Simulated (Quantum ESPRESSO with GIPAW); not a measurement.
# C₂H₈BN: ¹³C shift tensor and powder pattern

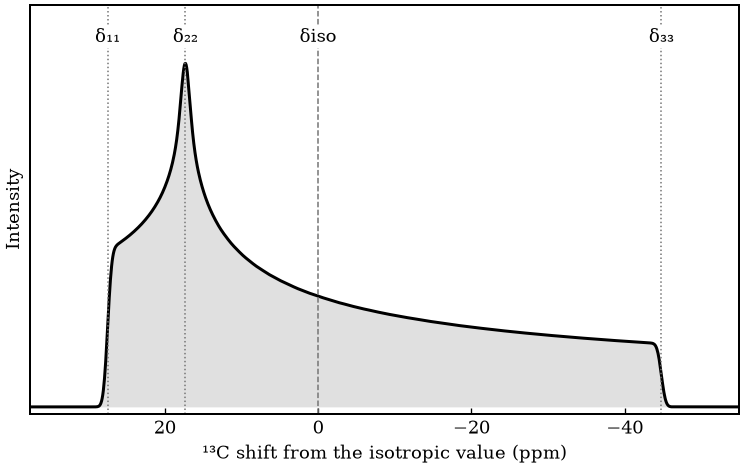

C₂H₈BN in the triclinic space group P1̄. Shieldings were computed by the GIPAW method with PBEsol in Quantum ESPRESSO, after the atoms had been relaxed in the given cell. The plot shows what one of the C sites, C(2), would give in a powder that doesn't spin, from the shielding tensor alone; couplings to other nuclei are left out, and 1.0 ppm of broadening is added. No reference line is used, so all values count from the isotropic shift.

C(2) has one N and three H at 1.10 to 1.47 Å. The pattern begins at δ₁₁ = 27.5 ppm, peaks at δ₂₂ = 17.3 ppm and ends at δ₃₃ = −44.8 ppm: the shifts with the field along each of the tensor's own axes. The span is 72.3 ppm and the skew 0.72. Fast spinning at the magic angle would gather all this into one line at zero, the mean of the three.

Measured cost of this study's runs, whether or not they are used above (PBEsol, BH8C2N, 24 atoms, k-mesh 3×3×3, cutoff 55 Ry), all on 8 MPI ranks of Arm Neoverse N1, shared host:

| program | run | wall time |
| --- | --- | --- |
| Quantum ESPRESSO's pw.x | SCF | 42 s |
| Quantum ESPRESSO's gipaw.x | NMR shieldings | 6.7 min |

Each time is that of one step. Some steps read the files of earlier runs, which need not all be listed here.

[This study's Quantum ESPRESSO runs used a patched development version (8.0dev).]
